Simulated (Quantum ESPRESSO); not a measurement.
# Resistivity of Al from phonon scattering

Al (space group Fm3̄m, No. 225), with a = 4.036 Å. Computed with PBE in Quantum ESPRESSO: phonons by linear response on 4 × 4 × 4 wavevectors and couplings interpolated to a 48 × 48 × 48 mesh.

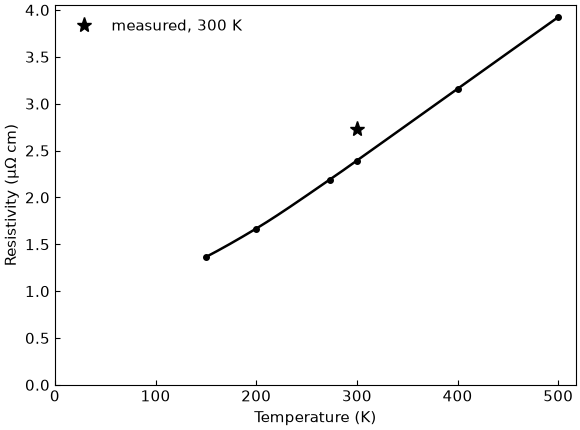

At 300 K scattering by phonons gives 2.39 μΩ cm. The measured resistivity of Al is 2.73 μΩ cm, so the calculation is 12 % too low. Above room temperature the resistivity rises as T to the power 0.97, in proportion to T, as the number of phonons does. Impurities, defects and surfaces, which add to the resistivity of a real sample, are left out.

Wall times in the study that this comes from, which may hold more runs than are used here (PBE, Al, 1 atom, cutoff 544.2 eV), all on 8 MPI ranks of Arm Neoverse V2, shared host:

| program | run | k-mesh | q-mesh | fine q-mesh | dense mesh | wall time |
| --- | --- | --- | --- | --- | --- | --- |
| Quantum ESPRESSO's pw.x | SCF | 16×16×16 | – | – | – | 1.4 s |
| Quantum ESPRESSO's ph.x | phonons by linear response | 16×16×16 | 4×4×4 | – | – | 1.8 min |
| Quantum ESPRESSO's epw.x | resistivity from the Boltzmann equation | 12×12×12 | 4×4×4 | 24×24×24 | 48×48×48 | 16 min |

Each time is that of one step. Some steps read the files of earlier runs, which need not all be listed here.

[This study's Quantum ESPRESSO runs used version 7.5.]
